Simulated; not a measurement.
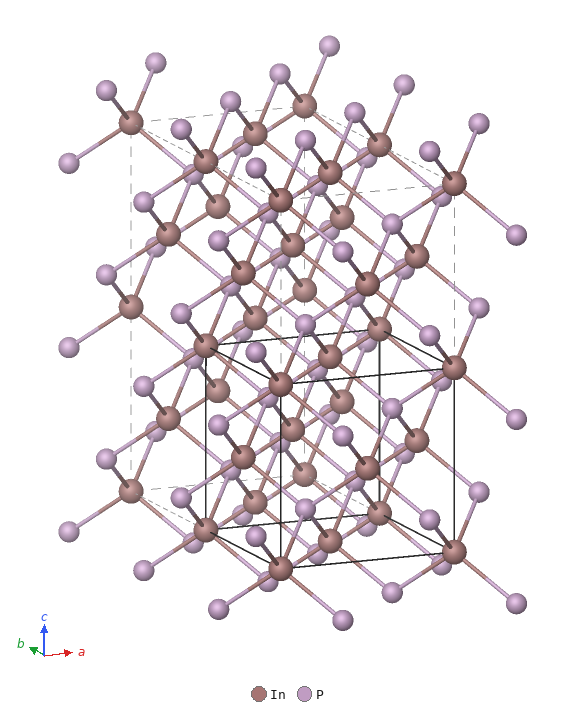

View slightly off an axis, drawn as a ball-and-stick model. The picture spans 1×2×2 cells, one conventional unit cell being drawn with solid lines. A few atoms beyond the faces are included.

Summary of the structure:

It has the composition InP. Space group: F-43m (No. 216). Lattice: face-centred cubic. Its structure type: zinc blende (sphalerite type). Content of the cell: 4 In, 4 P (Z = 4). Each In atom has four P in a tetrahedral arrangement around it. Around each P lie four In in a tetrahedral arrangement. The bonds build a three-dimensional framework.

Source of the structure: a structure as deposited in the Crystallography Open Database. The cell was then strained or its atoms displaced on purpose. An electronic-structure calculation with the program was run on it.

Time and hardware: the PBE phonon run behind this took 1.9 min (wall time) on one thread of Arm Neoverse V1, with a peak memory of 0.79 GiB. The host was shared with other jobs. The program was a development build.
